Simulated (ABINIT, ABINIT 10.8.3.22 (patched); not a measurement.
## How slowly RPA converges: CaS (Oldhamite)

How does the RPA correlation energy of CaS (Oldhamite) approach its basis limit?

Program: ABINIT 10.8.3.22 (patched build). Level of theory: LDA and many-body steps on it, plane waves. Results are calculated unless marked as measured.

The database entry behind the starting cell differs from later determinations by our own check (0.1 to 0.3 % short, probably kX units), so it need not match the best structure at ambient conditions.

### Step 1. The structure

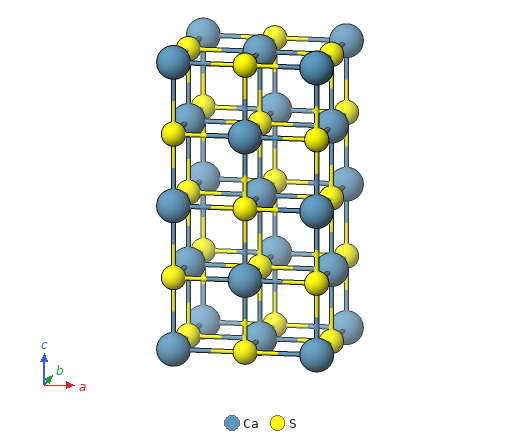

The cell as given, slightly off an axis (calcium blue, sulfur yellow). 1×1×2 cells are drawn. This picture shows the conventional cell, with its axes. Some periodic images of atoms are drawn too.

The cell and positions come from the Crystallography Open Database and are kept as given unless a step says otherwise.

### Step 2. Empty states on the mesh, 4×4×4 mesh, 217 bands

This step: ABINIT 10.8.3.22 (patched build); DFT, LDA, plane waves, norm-conserving pseudopotentials.

The sums over transitions need many empty states on a uniform mesh; this step solves for them.

The input, run.abi:

```
acell 3*1.0 Angstrom
rprim 
  -0.000000000000 2.843000000000 2.843000000000
  2.843000000000 -0.000000000000 2.843000000000
  2.843000000000 2.843000000000 -0.000000000000
ntypat 2
znucl 20 16
natom 2
typat 1 2
xred 
  0.000000000000 0.000000000000 0.000000000000
  0.500000000000 0.500000000000 0.500000000000
pp_dirpath "pseudos"
pseudos "Ca.upf, S.upf"
ecut 30
ngkpt 4 4 4
nshiftk 1
shiftk 0 0 0
kptopt 1
chksymbreak 0
iscf -2
irdden 1
istwfk *1
nband 217
nbdbuf 18
tolwfr 1e-09
nstep 60
prtvol 0
indata_prefix "in"
outdata_prefix "out"
tmpdata_prefix "tmp"
```

Started as:

```
$ abinit run.abi > log
```

Numbers of over 12 decimals in the logs are rounded to 6 here.

Log:

```text
.Version 10.8.3.22 of ABINIT. v10.8.2 released Aug 2026.

 Symmetries : space group Fm -3 m (#225); Bravais cF (face-center cubic)
[... echo of the input left out ...]
== DATASET  1 ==================================================================
-   mpi_nproc: 1, omp_nthreads: -1 (-1 if OMP is not activated)

--- !DatasetInfo
iteration_state: {dtset: 1, }
dimensions: {natom: 2, nkpt: 8, mband: 217, nsppol: 1, nspinor: 1, nspden: 1, mpw: 2468, }
cutoff_energies: {ecut:  30.0, pawecutdg:  -1.0, }
electrons: {nelect:   1.60000000E+01, charge:   0.00000000E+00, occopt:   1.00000000E+00, tsmear:   1.00000000E-02, }

 Real(R)+Recip(G) space primitive vectors, cartesian coordinates (Bohr,Bohr^-1):
 R(1)=  0.0000000  5.3724914  5.3724914  G(1)= -0.0930667  0.0930667  0.0930667
 R(2)=  5.3724914  0.0000000  5.3724914  G(2)=  0.0930667 -0.0930667  0.0930667
 R(3)=  5.3724914  5.3724914  0.0000000  G(3)=  0.0930667  0.0930667 -0.0930667
 Unit cell volume ucvol=  3.1013957E+02 bohr^3
 Angles (23,13,12)=  6.00000000E+01  6.00000000E+01  6.00000000E+01 degrees

 getcut: wavevector=  0.0000  0.0000  0.0000  ngfft=  40  40  40
         ecut(hartree)=     30.000   => boxcut(ratio)=   2.13522

--- Pseudopotential description ------------------------------------------------
- Ca Generated using ONCVPSP code by D. R. Hamann
- 20.00000  10.00000  180309                  znucl, zion, pspdat
12 -1012 2 -1 1724                            pspcod,pspxc,lmax,lloc,mmax
     nproj     2     2     2
  pspatm : epsatm=   12.51424511
         --- l  ekb(1:nproj) -->
             0   10.026170    0.975458
             1    2.942990    0.445396
             2   -3.490458   -1.115963
 pspatm: atomic psp has been read  and splines computed

- S Generated using ONCVPSP code by D. R. Hamann
- 16.00000   6.00000  180309                  znucl, zion, pspdat
12 -1012 2 -1 1132                            pspcod,pspxc,lmax,lloc,mmax
     nproj     2     2     2
  pspatm : epsatm=    8.64647033
         --- l  ekb(1:nproj) -->
[...]
pspatm: atomic psp has been read  and splines computed

--------------------------------------------------------------------------------

================================================================================
 prteigrs : about to open file out_EIG
 Non-SCF case, kpt    1 (  0.00000  0.00000  0.00000), residuals and eigenvalues=
  1.03E-10  2.84E-11  3.90E-11  1.96E-10  2.08E-10  1.28E-10  1.55E-10  2.97E-10
  3.62E-10  2.77E-10  4.93E-10  9.50E-10  3.60E-11  7.44E-10  6.85E-10  1.09E-10
  4.49E-10  7.86E-10  5.62E-11  5.52E-11  1.83E-10  2.78E-10  5.77E-10  2.88E-10
[...]
1.70E-03
 -1.2798E+00 -5.8954E-01 -5.8954E-01 -5.8954E-01 -2.6881E-01  1.4713E-01
  1.4713E-01  1.4713E-01  2.9054E-01  2.9281E-01  2.9281E-01  2.9281E-01
  3.1628E-01  3.1628E-01  5.3827E-01  6.2585E-01  6.2585E-01  6.2585E-01
[...]
5.5881E+00  5.5881E+00  5.5881E+00  5.5936E+00  5.5936E+00  5.6585E+00
  5.6807E+00  5.6807E+00  5.6815E+00  5.7018E+00  5.7070E+00  5.7072E+00
  5.7274E+00
 prteigrs : prtvol=0 or 1, do not print more k-points.

--- !ResultsGS
iteration_state: {dtset: 1, }
comment   : Summary of ground state results
lattice_vectors:
- [ -0.0000000,   5.3724914,   5.3724914, ]
- [  5.3724914,  -0.0000000,   5.3724914, ]
- [  5.3724914,   5.3724914,  -0.0000000, ]
lattice_lengths: [   7.59785,    7.59785,    7.59785, ]
lattice_angles: [ 60.000,  60.000,  60.000, ] # degrees, (23, 13, 12)
lattice_volume:   3.1013957E+02
convergence: {deltae:  0.000E+00, res2:  0.000E+00, residm:  9.928E-10, diffor:  0.000E+00, }
etotal    :  -4.98985198E+01
entropy   :   0.00000000E+00
fermie    :   1.47128913E-01
cartesian_stress_tensor: null
pressure_GPa: null
xred      :
- [  0.0000E+00,   0.0000E+00,   0.0000E+00, Ca]
- [  5.0000E-01,   5.0000E-01,   5.0000E-01,  S]
cartesian_forces: null
force_length_stats: {min: null, max: null, mean: null, }

 Integrated electronic density in atomic spheres:
 ------------------------------------------------
 Atom  Sphere_radius  Integrated_density
[...]
================================================================================

 ----iterations are completed or convergence reached----

 Mean square residual over all n,k,spin=   37.457E-11; max=  99.284E-11
 reduced coordinates (array xred) for    2 atoms
       0.000000000000      0.000000000000      0.000000000000
       0.500000000000      0.500000000000      0.500000000000

 cartesian coordinates (angstrom) at end:
    1      0.000000     0.000000     0.000000
    2      2.843000     2.843000     2.843000
 length scales=  1.889726125908  1.889726125908  1.889726125908 bohr
              =  1.000000000000  1.000000000000  1.000000000000 angstroms
 prteigrs : about to open file out_EIG
 Eigenvalues (hartree) for nkpt=   8  k points:
 kpt#   1, nband=217, wtk=  0.01563, kpt=  0.0000  0.0000  0.0000 (reduced coord)
[...]
5.49248    5.57588    5.57588    5.57588    5.58814    5.58814    5.58815    5.59361
   5.59361    5.65853    5.68070    5.68072    5.68148    5.70175    5.70696    5.70719
   5.72745
 prteigrs : prtvol=0 or 1, do not print more k-points.

== END DATASET(S) ==============================================================
================================================================================

 -outvars: echo values of variables after computation  --------
            nband         217
             nkpt           8
          spgroup         225
 [... the other variables as echoed above ...]

 Calculation completed.
```

Elapsed: 2.9 min, on 1 MPI rank of Arm Neoverse V1, shared host; peak memory 0.13 GiB.

This step gave:

```yaml
gap: 2.141 eV
k_of_the_valence_top: 0, 0, 0
k_of_the_conduction_bottom: 0.5, 0.5, 0
least_direct_gap: 2.965 eV
k_points_computed: 8
lowest_point_of_the_top_converged_band_above_the_valence_top: 136.0485 eV
```

On this mesh the gap is 2.141 eV.

The density comes from a self-consistent run that is not shown.

### Step 3. RPA energy: 4×4×4 mesh, 39 bands, screening to 54.4 eV

The RPA dielectric matrix is built and inverted for each q.

This step: RPA screening on LDA, plane waves, norm-conserving pseudopotentials.

Edit run.abi of step 2 so:

```diff
@@ -20,10 +20,15 @@
 chksymbreak 0
-iscf -2
-irdden 1
 istwfk *1
-nband 217
-nbdbuf 18
-tolwfr 1e-09
-nstep 60
-prtvol 0
+occopt 1
+irdwfk 1
+optdriver 3
+nband 39
+ecuteps 2
+inclvkb 2
+awtr 1
+symchi 1
+gwcalctyp 1
+nfreqre 0
+nfreqim 8
+gwrpacorr 1
 indata_prefix "in"
```

Started as:

```
$ abinit run.abi > log
```

Log:

```text
.Version 10.8.3.22 of ABINIT. v10.8.2 released Aug 2026.

 Symmetries : space group Fm -3 m (#225); Bravais cF (face-center cubic)
[... echo of the input left out ...]
== DATASET  1 ==================================================================
-   mpi_nproc: 1, omp_nthreads: -1 (-1 if OMP is not activated)

--- !DatasetInfo
iteration_state: {dtset: 1, }
dimensions: {natom: 2, nkpt: 8, mband: 39, nsppol: 1, nspinor: 1, nspden: 1, mpw: 2468, }
cutoff_energies: {ecut:  30.0, pawecutdg:  -1.0, }
electrons: {nelect:   1.60000000E+01, charge:   0.00000000E+00, occopt:   1.00000000E+00, tsmear:   1.00000000E-02, }

 SCREENING: Calculation of the susceptibility and dielectric matrices

 Based on a program developped by R.W. Godby, V. Olevano, G. Onida, and L. Reining.
 Incorporated in ABINIT by V. Olevano, G.-M. Rignanese, and M. Torrent.
.Using double precision arithmetic ; gwpc =  8

[... cell and pseudopotentials left out ...]
--------------------------------------------------------------------------------

 ==== K-mesh for the wavefunctions ====
 Number of points in the irreducible wedge :     8
[... list of points left out ...]
 Together with 48 symmetry operations and time-reversal symmetry
 yields    64 points in the full Brillouin Zone.

 ==== Q-mesh for the screening function ====
 Number of points in the irreducible wedge :     8
[... list of points left out ...]
 Together with 48 symmetry operations and time-reversal symmetry
 yields    64 points in the full Brillouin Zone.

 setmesh: FFT mesh size selected  =    24x   24x   24
          total number of points  =        13824

 vcoul_init : cutoff-mode = AUXILIARY_FUNCTION
 q-points for optical limit:   1
     1)      0.000010    0.000020    0.000030

- screening: taking advantage of time-reversal symmetry
- Maximum band index for partially occupied states nbvw = 8
- Remaining bands to be divided among processors   nbcw = 31
- Number of bands treated by each node ~31

 Number of electrons calculated from density =   16.0000; Expected =   16.0000
 average of density, n =  0.051590
 r_s =    1.6664
 omega_plasma =   21.9097 [eV]

 calculating chi0 at frequencies [eV] :
  1    0.000000E+00    0.000000E+00
  2    0.000000E+00    1.343289E+03
  3    0.000000E+00    2.404413E+02
[...]
8    0.000000E+00    3.079585E+00
  9    0.000000E+00    5.512287E-01

--------------------------------------------------------------------------------
  q-point number  1        q = ( 0.000000, 0.000000, 0.000000) [r.l.u.]
--------------------------------------------------------------------------------
[... chi0 elements left out ...]
  [... further frequencies ...]

 For q-point:  0.000010 0.000020 0.000030
  dielectric constant =   5.4299
  dielectric constant without local fields =   6.3208

  Average fulfillment of the sum rule on Im[epsilon] for q-point    1 :     53.48  [%]
[... wings left out ...]
  q-point number  2        q = ( 0.250000, 0.000000, 0.000000) [r.l.u.]
--------------------------------------------------------------------------------
[... chi0 elements left out ...]
  [... further frequencies ...]

  Average fulfillment of the sum rule on Im[epsilon] for q-point    2 :     69.89  [%]

 [... 6 further q-points ...]
```

Wall time 12 s (1 MPI rank); peak memory 0.14 GiB.

This step gave:

- ε∞ with local fields, on this mesh, along the program's q direction: 5.430
- the same without local fields: 6.321
- plasma frequency: 21.91 eV
- plane waves in the screening matrix: 51
- RPA correlation energy: -11.36 eV

Local fields lower ε∞ by 14 %. On a Γ-centred mesh this coarse the value itself is usually too large, while a short band sum pulls it down.

### Step 4. RPA energy: 4×4×4 mesh, 75 bands, screening to 89.8 eV

Edit run.abi of step 3 so:

```diff
@@ -24,4 +24,4 @@
 optdriver 3
-nband 39
-ecuteps 2
+nband 75
+ecuteps 3.3
 inclvkb 2
```

Started as:

```
$ abinit run.abi > log
```

Log:

```text
.Version 10.8.3.22 of ABINIT. v10.8.2 released Aug 2026.

 Symmetries : space group Fm -3 m (#225); Bravais cF (face-center cubic)
[... echo of the input left out ...]
== DATASET  1 ==================================================================
-   mpi_nproc: 1, omp_nthreads: -1 (-1 if OMP is not activated)

--- !DatasetInfo
iteration_state: {dtset: 1, }
dimensions: {natom: 2, nkpt: 8, mband: 75, nsppol: 1, nspinor: 1, nspden: 1, mpw: 2468, }
cutoff_energies: {ecut:  30.0, pawecutdg:  -1.0, }
electrons: {nelect:   1.60000000E+01, charge:   0.00000000E+00, occopt:   1.00000000E+00, tsmear:   1.00000000E-02, }

 SCREENING: Calculation of the susceptibility and dielectric matrices

 Based on a program developped by R.W. Godby, V. Olevano, G. Onida, and L. Reining.
 Incorporated in ABINIT by V. Olevano, G.-M. Rignanese, and M. Torrent.
.Using double precision arithmetic ; gwpc =  8

[... cell and pseudopotentials left out ...]
--------------------------------------------------------------------------------

 ==== K-mesh for the wavefunctions ====
 Number of points in the irreducible wedge :     8
[...]
- Number of bands treated by each node ~67

 Number of electrons calculated from density =   16.0000; Expected =   16.0000
 average of density, n =  0.051590
 r_s =    1.6664
 omega_plasma =   21.9097 [eV]

 calculating chi0 at frequencies [eV] :
  1    0.000000E+00    0.000000E+00
  2    0.000000E+00    1.343289E+03
  3    0.000000E+00    2.404413E+02
[...]
8    0.000000E+00    3.079585E+00
  9    0.000000E+00    5.512287E-01

--------------------------------------------------------------------------------
  q-point number  1        q = ( 0.000000, 0.000000, 0.000000) [r.l.u.]
--------------------------------------------------------------------------------
[... chi0 elements left out ...]
  [... further frequencies ...]

 For q-point:  0.000010 0.000020 0.000030
  dielectric constant =   5.4259
  dielectric constant without local fields =   6.3251

  Average fulfillment of the sum rule on Im[epsilon] for q-point    1 :     68.88  [%]
[... wings left out ...]
  q-point number  2        q = ( 0.250000, 0.000000, 0.000000) [r.l.u.]
--------------------------------------------------------------------------------
[... chi0 elements left out ...]
  [... further frequencies ...]

  Average fulfillment of the sum rule on Im[epsilon] for q-point    2 :     76.99  [%]

 [... 6 further q-points ...]
```

It took 33 s on 1 MPI rank; peak memory 0.23 GiB.

This step gave:

| Item | Value |
| --- | --- |
| ε∞ with local fields, on this mesh, along the program's q direction | 5.426 |
| the same without local fields | 6.325 |
| plasma frequency | 21.91 eV |
| plane waves in the screening matrix | 89 |
| RPA correlation energy | -15.30 eV |

### Step 5. RPA energy: 4×4×4 mesh, 132 bands, screening to 136.1 eV

Edit run.abi of step 4 so:

```diff
@@ -24,4 +24,4 @@
 optdriver 3
-nband 75
-ecuteps 3.3
+nband 132
+ecuteps 5
 inclvkb 2
```

Started as:

```
$ abinit run.abi > log
```

Log:

```text
.Version 10.8.3.22 of ABINIT. v10.8.2 released Aug 2026.

 Symmetries : space group Fm -3 m (#225); Bravais cF (face-center cubic)
[... echo of the input left out ...]
== DATASET  1 ==================================================================
-   mpi_nproc: 1, omp_nthreads: -1 (-1 if OMP is not activated)

--- !DatasetInfo
iteration_state: {dtset: 1, }
dimensions: {natom: 2, nkpt: 8, mband: 132, nsppol: 1, nspinor: 1, nspden: 1, mpw: 2468, }
cutoff_energies: {ecut:  30.0, pawecutdg:  -1.0, }
[...]
[... chi0 elements left out ...]
  [... further frequencies ...]

 For q-point:  0.000010 0.000020 0.000030
  dielectric constant =   5.4271
  dielectric constant without local fields =   6.3268

  Average fulfillment of the sum rule on Im[epsilon] for q-point    1 :     78.06  [%]
[... wings left out ...]
  q-point number  2        q = ( 0.250000, 0.000000, 0.000000) [r.l.u.]
--------------------------------------------------------------------------------
[... chi0 elements left out ...]
  [... further frequencies ...]

  Average fulfillment of the sum rule on Im[epsilon] for q-point    2 :     82.26  [%]

 [... 6 further q-points ...]
```

The job ended after 1.7 min (1 MPI rank; peak memory 0.36 GiB).

This step gave:

- ε∞ with local fields, on this mesh, along the program's q direction: 5.427
- the same without local fields: 6.327
- plasma frequency: 21.91 eV
- plane waves in the screening matrix: 169
- RPA correlation energy: -19.15 eV

### Step 6. RPA energy: 4×4×4 mesh, 199 bands, screening to 179.6 eV

Edit run.abi of step 5 so:

```diff
@@ -24,4 +24,4 @@
 optdriver 3
-nband 132
-ecuteps 5
+nband 199
+ecuteps 6.6
 inclvkb 2
```

Started as:

```
$ abinit run.abi > log
```

Log:

```text
.Version 10.8.3.22 of ABINIT. v10.8.2 released Aug 2026.

 Symmetries : space group Fm -3 m (#225); Bravais cF (face-center cubic)
[... echo of the input left out ...]
== DATASET  1 ==================================================================
-   mpi_nproc: 1, omp_nthreads: -1 (-1 if OMP is not activated)

--- !DatasetInfo
iteration_state: {dtset: 1, }
dimensions: {natom: 2, nkpt: 8, mband: 199, nsppol: 1, nspinor: 1, nspden: 1, mpw: 2468, }
cutoff_energies: {ecut:  30.0, pawecutdg:  -1.0, }
[...]
[... chi0 elements left out ...]
  [... further frequencies ...]

 For q-point:  0.000010 0.000020 0.000030
  dielectric constant =   5.4266
  dielectric constant without local fields =   6.3274

  Average fulfillment of the sum rule on Im[epsilon] for q-point    1 :     83.05  [%]
[... wings left out ...]
  q-point number  2        q = ( 0.250000, 0.000000, 0.000000) [r.l.u.]
--------------------------------------------------------------------------------
[... chi0 elements left out ...]
  [... further frequencies ...]

  Average fulfillment of the sum rule on Im[epsilon] for q-point    2 :     85.30  [%]

 [... 6 further q-points ...]
```

The job ended after 5.1 min (1 MPI rank; peak memory 0.62 GiB).

This step gave:

```yaml
eps_infinity_with_local_fields_on_this_mesh_along_the_program_s_q_direction: 5.427
the_same_without_local_fields: 6.327
plasma_frequency: 21.91 eV
plane_waves_in_the_screening_matrix: 259
rpa_correlation_energy: -21.25 eV
```

### Step 7. RPA energy: 4×4×4 mesh, 75 bands, screening to 136.1 eV, 2 frequencies

Edit run.abi of step 6 so:

```diff
@@ -24,4 +24,4 @@
 optdriver 3
-nband 199
-ecuteps 6.6
+nband 75
+ecuteps 5
 inclvkb 2
@@ -31,3 +31,3 @@
 nfreqre 0
-nfreqim 8
+nfreqim 2
 gwrpacorr 1
```

Started as:

```
$ abinit run.abi > log
```

Log:

```text
.Version 10.8.3.22 of ABINIT. v10.8.2 released Aug 2026.

 Symmetries : space group Fm -3 m (#225); Bravais cF (face-center cubic)
[... echo of the input left out ...]
== DATASET  1 ==================================================================
-   mpi_nproc: 1, omp_nthreads: -1 (-1 if OMP is not activated)

--- !DatasetInfo
iteration_state: {dtset: 1, }
dimensions: {natom: 2, nkpt: 8, mband: 75, nsppol: 1, nspinor: 1, nspden: 1, mpw: 2468, }
cutoff_energies: {ecut:  30.0, pawecutdg:  -1.0, }
[...]
[... chi0 elements left out ...]
  [... further frequencies ...]

 For q-point:  0.000010 0.000020 0.000030
  dielectric constant =   5.4234
  dielectric constant without local fields =   6.3251

  Average fulfillment of the sum rule on Im[epsilon] for q-point    1 :     66.93  [%]
[... wings left out ...]
  q-point number  2        q = ( 0.250000, 0.000000, 0.000000) [r.l.u.]
--------------------------------------------------------------------------------
[... chi0 elements left out ...]
  [... further frequencies ...]

  Average fulfillment of the sum rule on Im[epsilon] for q-point    2 :     76.20  [%]

 [... 6 further q-points ...]
```

Run time: 33 s. Hardware: 1 MPI rank; peak memory 0.23 GiB.

Numbers from this step:

```
ε∞ with local fields, on this mesh, along the program's q direction : 5.423
the same without local fields                                       : 6.325
plasma frequency                                                    : 21.91 eV
plane waves in the screening matrix                                 : 169
RPA correlation energy                                              : -17.14 eV
```

### Step 8. The rungs together

Times are wall times on 1 MPI rank of Arm Neoverse V1, shared host, good to a factor of about two.

```
bands  cutoff (eV)  plane waves  frequencies  E_c (eV/atom)     time
   39         54.4           51            8         -5.681     12 s
   75         89.8           89            8         -7.651     33 s
  132        136.1          169            8         -9.575  1.7 min
  199        179.6          259            8        -10.625  5.1 min
   75        136.1          169            2         -8.570     33 s
```

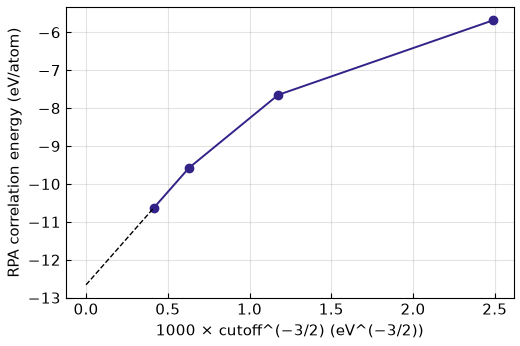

Correlation energy against the cutoff to the power −3/2; dashed, the line to the limit.

### Step 9. Summary of results

| Quantity | Value |
| --- | --- |
| 4×4×4 mesh, 39 bands, screening to 54.4 eV | -5.681 eV/atom |
| 4×4×4 mesh, 75 bands, screening to 89.8 eV | -7.651 eV/atom |
| 4×4×4 mesh, 132 bands, screening to 136.1 eV | -9.575 eV/atom |
| 4×4×4 mesh, 199 bands, screening to 179.6 eV | -10.625 eV/atom |
| limit by the two highest rungs | -12.66 eV/atom |

Rows off the diagonal of bands and cutoff are checks and stay out of the ladder. The energy is still falling: −1.049 eV/atom over the last rung. A line in cutoff^(−3/2) puts the limit near -12.66 eV/atom, 19 % beyond the top rung; the pair below gives -11.80, so the estimate is rough. The value holds the valence electrons of these pseudopotentials alone, on one mesh; differences between structures converge far faster than the total.

[Paths, hosts, dates, memory and timing lines, banners, echoed tables and standing remarks are left out of the program output.]

[Logs are printed without paths, hosts, clocks, repeated set-up lines and the standing remarks that a program may print on its own settings, such as how far it seeks lower states.]

[Runs of the session that timed out or met a known fault of the program may be left out.]

[Hosts, paths, dates, database ids (printed as entryN), source tags and the programs' standing remarks are cut or masked in the printed files.]

[G0W0 gaps are taken among the corrected bands and points alone; a level outside them can change the order at an edge.]

[Where the unnamed code stands beside ABINIT at settings called matched, ABINIT's density can come from a denser mesh and the files from another edition; pairs whose starting gaps differed by over 0.03 eV were left out, so agreement reads better than it is.]
